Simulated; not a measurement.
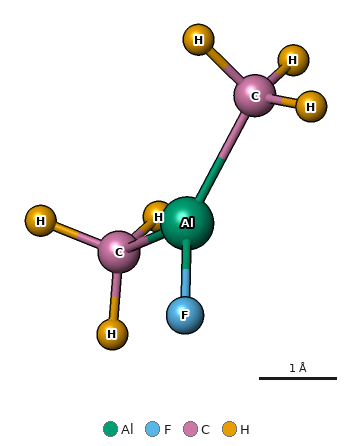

Figure 1. The structure as given in the input (ball-and-stick view, seen at a tilt). Sticks mark near contacts. Bond lengths as drawn: Al–C 1.94 Å, Al–F 1.66 Å and C–H 1.09 to 1.10 Å.

C2H6AlF: single-point calculation

The run: single-point calculation of C2H6AlF. Method and program: RKS B3LYP-D4/def2-TZVPP.

The geometry comes from this level: PBE0-D4/def2-TZVP.

### Input file
```yaml
crystal:
  periodic: [false, false, false]
  atoms:
    - {symbol: Al, position_ang: [0.602536, 0.044647, -0.271113]}
    - {symbol: F, position_ang: [1.431731, 1.418897, 0.147560]}
    - {symbol: C, position_ang: [-0.494647, 0.130623, -1.872003]}
    - {symbol: C, position_ang: [0.852260, -1.514181, 0.861022]}
    - {symbol: H, position_ang: [0.054431, -0.267897, -2.732601]}
    - {symbol: H, position_ang: [-0.779604, 1.155940, -2.119218]}
    - {symbol: H, position_ang: [-1.405054, -0.467829, -1.776312]}
    - {symbol: H, position_ang: [-0.059325, -2.113319, 0.939283]}
    - {symbol: H, position_ang: [1.174066, -1.241417, 1.868832]}
    - {symbol: H, position_ang: [1.624508, -2.169562, 0.442630]}
basis:
  gaussian: {orbitals: def2-TZVPP}
hamiltonian: {xc: {name: B3LYP}, dispersion: d4}
```

Launched with:
```bash
dft run in.yaml --threads 8 --pin off --events-out ev --progress --plain --max-ram 19148MiB
```

### What the program printed
```
Functional definition: B3LYP
  name "B3LYP"
  cite "Stephens, Devlin, Chabalowski & Frisch, J. Phys. Chem. 98, 11623 (1994) doi:10.1021/j100096a001"
  cite "Becke, Phys. Rev. A 38, 3098 (1988) doi:10.1103/PhysRevA.38.3098"
  cite "Lee, Yang & Parr, Phys. Rev. B 37, 785 (1988) doi:10.1103/PhysRevB.37.785"
  cite "Vosko, Wilk & Nusair, Can. J. Phys. 58, 1200 (1980) doi:10.1139/p80-159"
  parameter a0 = 0.2
  parameter ax = 0.72
  parameter ac = 0.81
  exchange = (1 - a0 - ax)*slater_x + ax*b88_x + a0*exact_x
  correlation = (1 - ac)*vwn_rpa_c + ac*lyp_c
1163 factors; their error is unknown
mean field evaluation 1: about -11476.6134 eV, gradient 8.5e1 eV
mean field evaluation 2: about -11466.2878 eV, gradient 1.1e2 eV
mean field evaluation 4: about -11491.5332 eV, gradient 6.8e0 eV
mean field evaluation 8: about -11491.6202 eV, gradient 5.5e-2 eV
mean field -11491.62020127 eV, -422.3092530969 hartree, gradient 7.9e-5 eV, S^2 0.000000; 0 other end points of the search recorded, 0 dependent functions left out
reference -11491.62048394 eV, -422.3092634845 hartree; 20, 20 occupied and 199, 199 virtual orbitals, 1163 factors
Total energy: -11491.85107519 eV, -422.3177375569 hartree
```

### Summary

| quantity | value |
| --- | --- |
| outcome | converged |
| total energy | −11491.8511 eV |
| mean-field energy | −11491.6205 eV |
| dispersion energy | −0.2306 eV |
| SCF solution under orbital rotations | stable |
| hardware | 8 threads of Arm Neoverse V1, 23 GiB of memory available, shared host |
| wall time | 1 s (CPU time 6.4 s) |
| peak memory | 0.61 GiB |
